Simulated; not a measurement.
# ZrO2 (P2_1/c): Si_O, q = 0

How does the lattice of ZrO2 (P2_1/c) respond to Si_O at charge 0, and which states lie at the filling edge? The model is a cell of 96 host atoms with 1 O taken out and 1 Si put in.

Main program and level: unnamed code; plane-wave PAW DFT, r2SCAN and PBEsol; relaxation and single points of a defect supercell.

### 1. Starting point

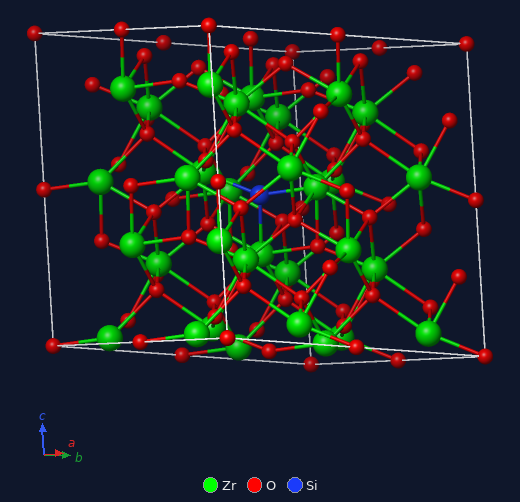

The starting structure, seen slightly off an axis (zirconium green, oxygen red, silicon blue). Bonds to atoms that aren't drawn are left out. Some periodic images of atoms are drawn too.

The cell holds 96 atoms: 32 Zr, 63 O and 1 Si. Cell: a = 10.304 Å, b = 10.454 Å, c = 10.658 Å, α = 90.0°, β = 99.4°, γ = 90.0°. It derives from ZrO2 (space group P2_1/c). Nearest the centre at fractional (0.465, 0.417, 0.578): Si24 at 0.00 Å, Zr14 at 2.05 Å, Zr88 at 2.07 Å, Zr1 at 2.16 Å, O10 at 2.55 Å, O77 at 2.58 Å, O23 at 2.80 Å, O11 at 2.80 Å.

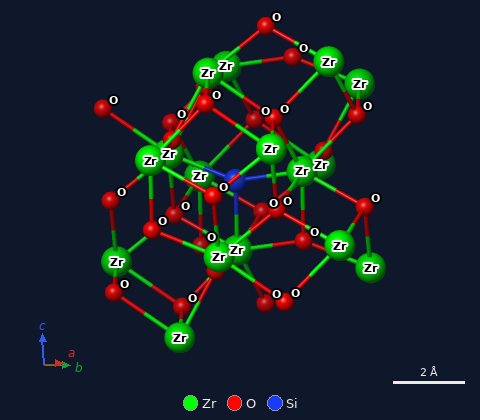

The atoms within 5 Å of the centre.

Screening for the image-charge correction: ε∞ = principal values (4.99, 5.46, 5.48), ε0 = principal values (17.55, 22.75, 24.92), computed on the host (DFPT, PBEsol, on the r2SCAN cell), and a cell off the functional's own equilibrium shifts the ionic part.

The cell's shortest repeat is 10.3 Å.

### 2. Geometry, r2SCAN

Each atom starts 0.05 Å or so off its site in a random direction. Forces are taken at one point at (¼, ¼, ¼).

Contents of q0.relax/input.yaml:

```yaml
crystal:
  lattice:
    - [5.15224356, 0.0, 0.00176417]
    - [0.0, 5.22701853, 0.0]
    - [-0.87177064, 0.0, 5.25741753]
  atoms:
    - { symbol: Zr, position: [0.7238563, 0.95788826, 0.79024022] }
    - { symbol: Zr, position: [0.7238563, 0.54211174, 0.29024022] }
    - { symbol: Zr, position: [0.2761437, 0.45788826, 0.70975978] }
    - { symbol: Zr, position: [0.2761437, 0.04211174, 0.20975978] }
    - { symbol: O, position: [0.06920479, 0.16631108, 0.84402479] }
    - { symbol: O, position: [0.06920479, 0.33368892, 0.34402479] }
    - { symbol: O, position: [0.55039684, 0.25737204, 0.0220931] }
    - { symbol: O, position: [0.44960316, 0.75737204, 0.4779069] }
    - { symbol: O, position: [0.55039684, 0.24262796, 0.5220931] }
    - { symbol: O, position: [0.44960316, 0.74262796, 0.9779069] }
    - { symbol: O, position: [0.93079521, 0.66631108, 0.65597521] }
    - { symbol: O, position: [0.93079521, 0.83368892, 0.15597521] }
  supercell: [2, 2, 2]
  defects: [{ substitution: { at: 23, symbol: Si } }]
basis:
  ecutwfc: 500
  xc_grid: 2
hamiltonian:
  xc: r2scan
  pseudopotentials: { kind: paw, paw: { folder: soft_1 } }
kpoints:
  mp_grid: { grid: [1, 1, 1], shift: [0.25, 0.25, 0.25] }
scf:
  occupations: { method: fixed }
  max_iter: 60
output:
  forces: true
  charged_corrections:
    epsilon: [[5.41, 0.0, 0.17], [0.0, 5.46, 0.0], [0.17, 0.0, 5.06]]
    static_epsilon: [[24.57, 0.0, 1.56], [0.0, 22.75, 0.0], [1.56, 0.0, 17.9]]
relax:
  f_tol: 0.02
  max_steps: 80
  random_displacement: { amplitude: 0.05, seed: 2974 }
checkpoint:
  write: "../q0.relax.run"
  compress: false
  write_wavefunctions: true
  write_every: 100000
```

The run is started by

```sh
dft run input.yaml --threads 4 --pin off --max-ram 15073MiB --backend cpu --events-out ev --progress --plain --runs-dir out
```

Numbers of over 12 decimals in the logs are rounded to 6 here.

What it wrote:

```text
[... repeated set-up lines and file paths are left out, and long positions are rounded to six places ...]
Engine: dft, aarch64-unknown-linux-gnu
Pseudopotentials: kind: paw
Pseudopotential: Zr, paw, valence charge 12, recommended cutoff 500 eV (meta_gga), soft_1/Zr.paw
Pseudopotential: O, paw, valence charge 6, recommended cutoff 500 eV (meta_gga), soft_1/O.paw
Pseudopotential: Si, paw, valence charge 4, recommended cutoff 500 eV (meta_gga), soft_1/Si.paw
Functional definition: r2SCAN
  parameter k0 = 0.174
  parameter k1 = 0.065
  parameter a1 = 4.9479
  exchange = r2scan_x(k0 = k0, k1 = k1, a1 = a1)
  correlation = r2scan_c
Crystal: 96 atoms, lattice volume = 1132.759 Å³
Basis set: ecut = 500 eV, 28759 PW (Γ), exchange–correlation on 160×160×160 points (8 copies of the dense FFT grid, shifted against one another)
Bands: 479, of which v1, the nominal top of the filled ones, is band 383 counted from 1 (382 counted from 0)
Symmetry: 1 space group operations
k-points: 1
Non-local potential: Zr, projectors of the file, l = 0: 3, l = 1: 2, l = 2: 2, l = 3: 1
Non-local potential: O, projectors of the file, l = 0: 2, l = 1: 2, l = 2: 1
Non-local potential: Si, projectors of the file, l = 0: 2, l = 1: 2, l = 2: 1
PAW form: soft (Blöchl's): semilocal exchange-correlation on the pseudo side does not see the compensation charge
PAW frozen core: Zr, regenerated for the run's functional (the file was generated under x = pbe(κ = 0.804, μ = 0.219515), c = pbe(β = 0.066725))
PAW frozen core: O, regenerated for the run's functional (the file was generated under x = pbe(κ = 0.804, μ = 0.219515), c = pbe(β = 0.066725))
PAW frozen core: Si, regenerated for the run's functional (the file was generated under x = pbe(κ = 0.804, μ = 0.219515), c = pbe(β = 0.066725))
PAW one-centre angular grid: Zr, 590 points (default); XC on 160 Gauss nodes
PAW one-centre angular grid: O, 302 points (default); XC on 160 Gauss nodes
PAW one-centre angular grid: Si, 302 points (default); XC on 160 Gauss nodes
Initial density: superposition of atomic densities (chi_scale 0.1, normalization cell, long waves kept (reshape's long-wave potential 0.43 eV rms))
Initial wavefunctions: pseudopotential atomic-orbital guess
Functional: x = r2scan, c = r2scan; τ floored in thin density (d = 2e-4 eV/Å³)
SCF iter   1: F=—  HF=-170880.363056 eV  |F-HF|=—  |Δ(HF+E_count)|=         —  Δρ=6.46e-2  dr2=9.49e1  dr2_τ=8.00e0  ethr=3.10e-3  ⟨swp⟩=5.0  Hψ=1586  notcnv=0  defer=93
preconditioner: auto → Resta (q_TF=auto, 2.556 Å⁻¹)  ε∞=3.8  [insulator: Δε(μ)=0.207 eV  Ē_g=17.485 eV  n_scr=316 (ndim 8)  ℏωp=29.1 eV  f_vac=0.000  ε∞_Penn≈3.8]
SCF iter   2: F=—  HF=-170875.413109 eV  |F-HF|=—  |Δ(HF+E_count)|=    4.95e0  Δρ=3.74e-2  dr2=1.42e1  dr2_τ=1.46e0  ethr=3.10e-3  ⟨swp⟩=4.0  Hψ=785  notcnv=0  defer=91
SCF iter   3: F=—  HF=-170877.254057 eV  |F-HF|=—  |Δ(HF+E_count)|=    1.84e0  Δρ=2.09e-2  dr2=3.93e0  dr2_τ=3.46e-1  ethr=1.85e-3  ⟨swp⟩=2.0  Hψ=714  notcnv=0  defer=93
SCF iter   4: F=—  HF=-170878.027536 eV  |F-HF|=—  |Δ(HF+E_count)|=   7.73e-1  Δρ=1.46e-2  dr2=2.99e0  dr2_τ=2.26e-1  ethr=5.13e-4  ⟨swp⟩=3.0  Hψ=727  notcnv=0  defer=94
SCF iter   5: F=—  HF=-170877.743113 eV  |F-HF|=—  |Δ(HF+E_count)|=   2.84e-1  Δρ=7.48e-3  dr2=8.20e-1  dr2_τ=6.23e-2  ethr=3.91e-4  ⟨swp⟩=5.0  Hψ=590  notcnv=0  defer=94
SCF iter   6: F=—  HF=-170877.681671 eV  |F-HF|=—  |Δ(HF+E_count)|=   6.14e-2  Δρ=3.73e-3  dr2=1.79e-1  dr2_τ=1.02e-2  ethr=1.07e-4  ⟨swp⟩=3.0  Hψ=707  notcnv=0  defer=94
SCF iter   7: F=—  HF=-170877.681361 eV  |F-HF|=—  |Δ(HF+E_count)|=   3.10e-4  Δρ=3.89e-3  dr2=1.98e-1  dr2_τ=1.00e-2  ethr=2.33e-5  ⟨swp⟩=3.0  Hψ=584  notcnv=0  defer=94
SCF iter   8: F=—  HF=-170877.678290 eV  |F-HF|=—  |Δ(HF+E_count)|=   3.07e-3  Δρ=1.56e-3  dr2=3.05e-2  dr2_τ=1.75e-3  ethr=2.33e-5  ⟨swp⟩=2.0  Hψ=392  notcnv=0  defer=94
SCF iter   9: F=—  HF=-170877.679431 eV  |F-HF|=—  |Δ(HF+E_count)|=   1.14e-3  Δρ=1.25e-3  dr2=1.94e-2  dr2_τ=1.29e-3  ethr=3.98e-6  ⟨swp⟩=2.0  Hψ=582  notcnv=0  defer=94
SCF iter  10: F=—  HF=-170877.679806 eV  |F-HF|=—  |Δ(HF+E_count)|=   3.75e-4  Δρ=1.29e-3  dr2=2.09e-2  dr2_τ=2.42e-4  ethr=2.54e-6  ⟨swp⟩=2.0  Hψ=390  notcnv=0  defer=93
SCF iter  11: F=—  HF=-170877.679720 eV  |F-HF|=—  |Δ(HF+E_count)|=   8.65e-5  Δρ=7.59e-4  dr2=7.11e-3  dr2_τ=5.04e-4  ethr=2.54e-6  ⟨swp⟩=2.0  Hψ=390  notcnv=0  defer=93
SCF iter  12: F=—  HF=-170877.678020 eV  |F-HF|=—  |Δ(HF+E_count)|=   1.70e-3  Δρ=9.48e-4  dr2=1.12e-2  dr2_τ=1.43e-4  ethr=9.28e-7  ⟨swp⟩=1.0  Hψ=479  notcnv=0  defer=93
SCF iter  13: F=—  HF=-170877.677821 eV  |F-HF|=—  |Δ(HF+E_count)|=   1.99e-4  Δρ=1.36e-4  dr2=2.16e-4  dr2_τ=2.82e-5  ethr=9.28e-7  ⟨swp⟩=1.0  Hψ=388  notcnv=0  defer=93
SCF iter  14: F=—  HF=-170877.677828 eV  |F-HF|=—  |Δ(HF+E_count)|=   6.76e-6  Δρ=1.39e-4  dr2=2.49e-4  dr2_τ=9.68e-6  ethr=2.82e-8  ⟨swp⟩=2.0  Hψ=584  notcnv=0  defer=93
SCF iter  15: F=—  HF=-170877.677824 eV  |F-HF|=—  |Δ(HF+E_count)|=   4.07e-6  Δρ=7.11e-5  dr2=6.26e-5  dr2_τ=6.90e-7  ethr=2.82e-8  ⟨swp⟩=2.0  Hψ=389  notcnv=0  defer=93
SCF iter  16: F=-170877.677822 eV  HF=-170877.677823 eV  |F-HF|=1.06e-6  |Δ(HF+E_count)|=   1.04e-6  Δρ=1.23e-5  dr2=1.88e-6  dr2_τ=3.02e-8  ethr=1.31e-9  ⟨swp⟩=3.0  Hψ=1445  notcnv=0
SCF 1 converged in 16 iterations: F = -170877.677822 eV  dr2 = 1.88e-6
  greatest PAW one-centre occupation: 1.005 electrons in one spin orbital (limit 2), on the Zr atom at site 13 (counted from 0), in its partial waves of l = 0
relax step   1: F+E_penalty+E_count = -170877.67782154 eV  Δ(F+E_penalty+E_count) = +0.000e0 eV  max|allowed force component| = 9.073e0 eV/Å  Δτ_max = 0.0000 Å  (16 SCF iters, dr2 threshold 1.00e-5 eV, accepted)
[... the SCF cycles and remarks between the steps are left out from here to the last step ...]
relax step   2: F+E_penalty+E_count = -170882.53773890 eV  Δ(F+E_penalty+E_count) = -4.860e0 eV  max|allowed force component| = 3.931e0 eV/Å  Δτ_max = 0.1948 Å  (16 SCF iters, dr2 threshold 1.00e-4 eV, accepted)
relax step   3: F+E_penalty+E_count = -170884.62220468 eV  Δ(F+E_penalty+E_count) = -2.084e0 eV  max|allowed force component| = 1.324e0 eV/Å  Δτ_max = 0.1983 Å  (8 SCF iters, dr2 threshold 1.00e-4 eV, accepted)
relax step   4: F+E_penalty+E_count = -170885.39968353 eV  Δ(F+E_penalty+E_count) = -7.775e-1 eV  max|allowed force component| = 1.346e0 eV/Å  Δτ_max = 0.1950 Å  (6 SCF iters, dr2 threshold 1.00e-4 eV, accepted)
relax step   5: F+E_penalty+E_count = -170885.96617131 eV  Δ(F+E_penalty+E_count) = -5.665e-1 eV  max|allowed force component| = 9.075e-1 eV/Å  Δτ_max = 0.1951 Å  (6 SCF iters, dr2 threshold 1.00e-4 eV, accepted)
relax step   6: F+E_penalty+E_count = -170886.39184426 eV  Δ(F+E_penalty+E_count) = -4.257e-1 eV  max|allowed force component| = 6.972e-1 eV/Å  Δτ_max = 0.1910 Å  (6 SCF iters, dr2 threshold 1.00e-4 eV, accepted)
relax step   7: F+E_penalty+E_count = -170886.70308391 eV  Δ(F+E_penalty+E_count) = -3.112e-1 eV  max|allowed force component| = 4.536e-1 eV/Å  Δτ_max = 0.1959 Å  (6 SCF iters, dr2 threshold 1.00e-4 eV, accepted)
relax step   8: F+E_penalty+E_count = -170886.91556055 eV  Δ(F+E_penalty+E_count) = -2.125e-1 eV  max|allowed force component| = 8.752e-1 eV/Å  Δτ_max = 0.1945 Å  (6 SCF iters, dr2 threshold 8.71e-5 eV, accepted)
relax step   9: F+E_penalty+E_count = -170887.18617435 eV  Δ(F+E_penalty+E_count) = -2.706e-1 eV  max|allowed force component| = 9.065e-1 eV/Å  Δτ_max = 0.1951 Å  (6 SCF iters, dr2 threshold 1.00e-4 eV, accepted)
relax step  10: F+E_penalty+E_count = -170887.33835916 eV  Δ(F+E_penalty+E_count) = -1.522e-1 eV  max|allowed force component| = 1.386e0 eV/Å  Δτ_max = 0.1258 Å  (6 SCF iters, dr2 threshold 1.00e-4 eV, accepted)
relax step  11: F+E_penalty+E_count = -170887.42030436 eV  Δ(F+E_penalty+E_count) = -8.195e-2 eV  max|allowed force component| = 5.118e-1 eV/Å  Δτ_max = 0.1250 Å  (7 SCF iters, dr2 threshold 1.00e-4 eV, accepted)
relax step  12: F+E_penalty+E_count = -170887.48284349 eV  Δ(F+E_penalty+E_count) = -6.254e-2 eV  max|allowed force component| = 3.516e-1 eV/Å  Δτ_max = 0.0490 Å  (5 SCF iters, dr2 threshold 3.57e-5 eV, accepted)
relax step  13: F+E_penalty+E_count = -170887.51096534 eV  Δ(F+E_penalty+E_count) = -2.812e-2 eV  max|allowed force component| = 2.973e-1 eV/Å  Δτ_max = 0.0832 Å  (6 SCF iters, dr2 threshold 1.69e-5 eV, accepted)
relax step  14: F+E_penalty+E_count = -170887.52823433 eV  Δ(F+E_penalty+E_count) = -1.727e-2 eV  max|allowed force component| = 1.333e-1 eV/Å  Δτ_max = 0.0176 Å  (4 SCF iters, dr2 threshold 4.17e-5 eV, accepted)
relax step  15: F+E_penalty+E_count = -170887.53190849 eV  Δ(F+E_penalty+E_count) = -3.674e-3 eV  max|allowed force component| = 1.182e-1 eV/Å  Δτ_max = 0.0270 Å  (6 SCF iters, dr2 threshold 3.57e-6 eV, accepted)
relax step  16: F+E_penalty+E_count = -170887.53406133 eV  Δ(F+E_penalty+E_count) = -2.153e-3 eV  max|allowed force component| = 1.267e-1 eV/Å  Δτ_max = 0.0286 Å  (6 SCF iters, dr2 threshold 2.81e-6 eV, accepted)
relax step  17: F+E_penalty+E_count = -170887.53609147 eV  Δ(F+E_penalty+E_count) = -2.030e-3 eV  max|allowed force component| = 1.744e-2 eV/Å  Δτ_max = 0.0149 Å  (4 SCF iters, dr2 threshold 1.26e-5 eV, accepted)
iter 1 solved again at ethr=8.83e-10 eV; its pass at ethr=3.10e-3 eV (dr2=6.76e-6 eV) is discarded
SCF iter   1: F=—  HF=-170887.536093 eV  |F-HF|=—  |Δ(HF+E_count)|=         —  Δρ=2.79e-5  dr2=6.77e-6  dr2_τ=9.35e-7  ethr=8.83e-10  ⟨swp⟩=1.0  Hψ=1162  notcnv=0  defer=90
SCF iter   2: F=—  HF=-170887.536093 eV  |F-HF|=—  |Δ(HF+E_count)|=   3.38e-7  Δρ=1.30e-5  dr2=1.64e-6  dr2_τ=1.59e-7  ethr=8.83e-10  ⟨swp⟩=2.0  Hψ=644  notcnv=0  defer=90
SCF iter   3: F=—  HF=-170887.536094 eV  |F-HF|=—  |Δ(HF+E_count)|=   5.05e-7  Δρ=7.20e-6  dr2=5.50e-7  dr2_τ=2.95e-8  ethr=2.14e-10  ⟨swp⟩=2.0  Hψ=644  notcnv=0  defer=90
SCF iter   4: F=-170887.536094 eV  HF=-170887.536094 eV  |F-HF|=2.97e-9  |Δ(HF+E_count)|=   2.42e-7  Δρ=1.01e-6  dr2=1.10e-8  dr2_τ=1.54e-9  ethr=1.31e-11  ⟨swp⟩=3.0  Hψ=1992  notcnv=0
SCF 18 converged in 4 iterations: F = -170887.536094 eV  dr2 = 1.10e-8
relax step  18: F+E_penalty+E_count = -170887.53609398 eV  Δ(F+E_penalty+E_count) = -2.502e-6 eV  max|allowed force component| = 1.747e-2 eV/Å  Δτ_max = 0.0000 Å  (4 SCF iters, accepted)
NSCF: frozen V_eff on 1 k-points
the band table was solved once a step of the walk had ended and its energy, with any forces and stress, was formed, with the checks that follow a solve (1994 applications of the Hamiltonian). They found nothing against the state; [...]
iter 1 solved again at ethr=1.44e-12 eV; its pass at ethr=3.10e-3 eV (dr2=1.11e-8 eV) is discarded
SCF iter   1: F=—  HF=-170887.536094 eV  |F-HF|=—  |Δ(HF+E_count)|=         —  Δρ=1.01e-6  dr2=1.10e-8  dr2_τ=1.54e-9  ethr=1.44e-12  ⟨swp⟩=2.0  Hψ=1699  notcnv=0
SCF iter   2: F=-170887.536094 eV  HF=-170887.536094 eV  |F-HF|=6.40e-10  |Δ(HF+E_count)|=  3.49e-10  Δρ=4.29e-7  dr2=2.72e-9  dr2_τ=2.08e-10  ethr=1.44e-12  ⟨swp⟩=3.0  Hψ=1092  notcnv=0
SCF 19 converged in 2 iterations: F = -170887.536094 eV  dr2 = 2.72e-9
NSCF: frozen V_eff on 1 k-points
the band table was solved once a step of the walk had ended and its energy, with any forces and stress, was formed, with the checks that follow a solve (1347 applications of the Hamiltonian). They found nothing against the state; [...]
SCF converged after 2 iterations
Free energy (F): -170887.536094 eV
Harris-Foulkes:  -170887.536094 eV  (|F-HF|=6.40e-10)
Internal energy: -170887.536094 eV  (E = F + TS)
E sigma→0 (E₀):  -170887.536094 eV
Fermi energy:    12.992174 eV
--- Per-component energies (eV) ---
  E_band       = -3557.305045
  E_kinetic    = 20921.825815
  E_local      = -39764.954476  (includes V_loc(G=0)·N_el)
  E_nonlocal   = 5572.976531
  E_hartree    = 13925.087595
  E_xc         = -9370.759099
  E_vxc        = -13065.900699  (∫ρ·V_xc dr)
  E_paw        = -106274.404082  (= ΣΔE_a)
  E_vpaw       = -5867.888314  (= ΣTr[D̂ρ^β])
  E_aug_tail   = 0.016784  (compensation charges beyond the density's cutoff)
  E_vtau       = 796.444216  (kinetic-family band-sum trace: ∫τ·v_τ [+ j·A + Jᵃ·Aᵃ] dr)
  E_ewald      = -55889.964699
  E_core_change = -7.360462  (= ΣΔE_core)
  E_smearing   = -0.000000  (= −TS)
  E_closure    = 0.000000  (closes the sum)
  Σ components = -170887.536094   (vs F -170887.536094, Δ=0.00e0)
--- Forces (eV/Å), atoms counted from 1 ---
  atom   1  Zr    -0.00020834    -0.00358499     0.00440909
  atom   2  Zr     0.00476730    -0.00751226    -0.00196597
  [... 7 atoms left out ...]
  atom  10  O      0.00024803     0.00819253    -0.00675265
  atom  11  O     -0.00871131     0.00940420     0.00256871
  [... 2 atoms left out ...]
  atom  14  Zr     0.01166891     0.01045230    -0.00692237
  [... 8 atoms left out ...]
  atom  23  O     -0.01003042     0.00671410    -0.00313074
  atom  24  Si    -0.01309958    -0.00040227    -0.00300311
  [... 41 atoms left out ...]
  atom  66  O     -0.00342792    -0.00234486    -0.00036330
  [... 10 atoms left out ...]
  atom  77  O     -0.01037118    -0.00540257     0.00024161
  [... 10 atoms left out ...]
  atom  88  Zr     0.00137528    -0.00377060    -0.00069867
  [... 1 atom left out ...]
  atom  90  O      0.00037421    -0.00204488    -0.00509397
  [... 6 atoms left out ...]
  max |Σ_I F_I| component: 1.86e-3 eV/Å
--- Band table (eV) ---
  k-point 0: bands = ["-39.0866", "-38.9500", "-38.9447", "-38.9342", [... 471 left out ...] "17.5390", "17.5450", "17.5984", "17.6409"]
--- Relaxed structure (18 steps of the walk, 18 accepted, 0 SCFs on fresh bases) ---
  F+E_penalty+E_count = -170887.53609398 eV   max|allowed force component| = 1.747e-2 eV/Å
  atoms:
    - { symbol: Zr, position: [0.363538, 0.483184, 0.392401] }
    - { symbol: Zr, position: [0.362144, 0.271459, 0.143961] }
    [... 7 atoms left out ...]
    - { symbol: O, position: [0.223869, 0.368360, 0.485960] }
    - { symbol: O, position: [0.465334, 0.330720, 0.334689] }
    [... 2 atoms left out ...]
    - { symbol: Zr, position: [0.355905, 0.270142, 0.655569] }
    [... 8 atoms left out ...]
    - { symbol: O, position: [0.450077, 0.301392, 0.857428] }
    - { symbol: Si, position: [0.443585, 0.500346, 0.655576] }
    [... 41 atoms left out ...]
    - { symbol: O, position: [0.534962, 0.176841, 0.668307] }
    [... 10 atoms left out ...]
    - { symbol: O, position: [0.543949, 0.576317, 0.421135] }
    [... 10 atoms left out ...]
    - { symbol: Zr, position: [0.669573, 0.513327, 0.599139] }
    [... 1 atom left out ...]
    - { symbol: O, position: [0.516391, 0.651141, 0.665095] }
    [... 6 atoms left out ...]
```

Run time: 12 min. Hardware: 4 threads of Arm Neoverse V2, shared host; peak memory 4.2 GiB.

The steps of the relaxation:

```
step  energy less that of the first step (eV)  largest force component (eV/Å)
   1                                   0.0000                          9.0735
   2                                  -4.8599                          3.9307
   3                                  -6.9444                          1.3235
   4                                  -7.7219                          1.3464
   5                                  -8.2883                          0.9075
   6                                  -8.7140                          0.6972
   7                                  -9.0253                          0.4536
   8                                  -9.2377                          0.8752
   9                                  -9.5084                          0.9065
  10                                  -9.6605                          1.3861
  11                                  -9.7425                          0.5118
  12                                  -9.8050                          0.3516
  13                                  -9.8331                          0.2973
  14                                  -9.8504                          0.1333
  15                                  -9.8541                          0.1182
  16                                  -9.8562                          0.1267
  17                                  -9.8583                          0.0174
  18                                  -9.8583                          0.0175
```

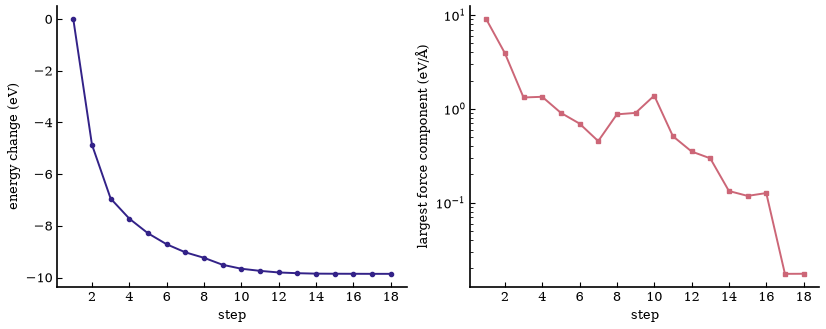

Energy and largest force along the relaxation.

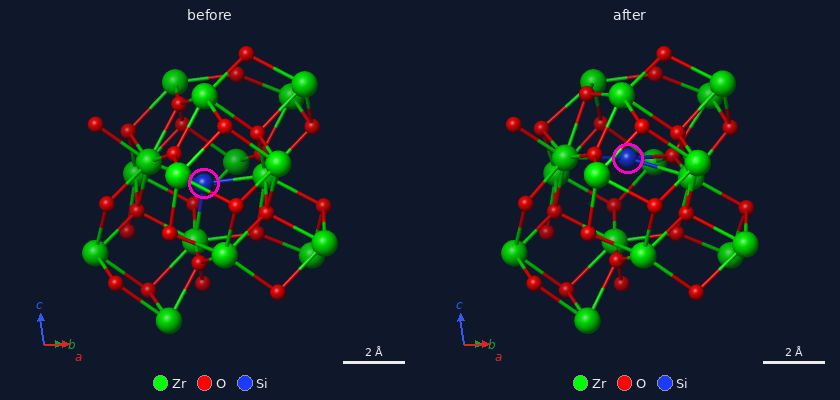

Before and after: the atoms that start within 5 Å of the centre. Si24, which moves most, is ringed if it is among them.

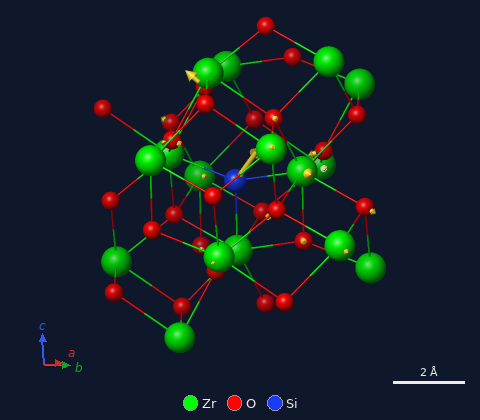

Displacements in the relaxation from the typed sites near the centre, scaled; the longest in the cell stands for 1.25 Å.

The atoms that moved most (Å, from the sites as typed, ahead of the random displacement):

```csv
atom,dx,dy,dz,length
Si24,-0.360,0.875,0.815,1.249
O23,-0.209,-0.330,0.309,0.499
Zr88,0.334,-0.079,-0.061,0.349
O90,-0.176,-0.162,-0.073,0.250
O20,-0.165,-0.055,0.069,0.187
O43,-0.027,0.155,-0.078,0.175
O65,0.080,-0.140,-0.056,0.171
O91,0.124,0.076,-0.077,0.164
```

The largest force component ends at 0.0175 eV/Å, within the tolerance of 0.02 eV/Å. The energy fell by 9.86 eV, counted from the randomly displaced start.

Neighbours of Si24 at the end:

```csv
atom,distance (Å)
O90,1.742
Zr88,2.502
Zr14,2.571
O45,2.608
O43,2.658
Zr1,2.797
Zr13,2.798
O89,2.958
O77,2.964
O23,2.985
O10,2.994
Zr40,3.018
```

Among the atoms that came to bonding distance: O90–Si24 1.74 Å (from 2.85).

[end of part 1 of 2]

[Logs are printed without paths, hosts, clocks, repeated set-up lines and the standing remarks that a program may print on its own settings, such as how far it seeks lower states.]

[Hosts, paths, dates, database ids (printed as entryN), source tags and the programs' standing remarks are cut or masked in the printed files.]

[A defect's name tells the site on which it was built; relaxed atoms can leave that site.]

[For some hosts the program warned that the k-mesh of the response run may be too coarse for force constants and the static dielectric constant; such warnings are not shown here.]
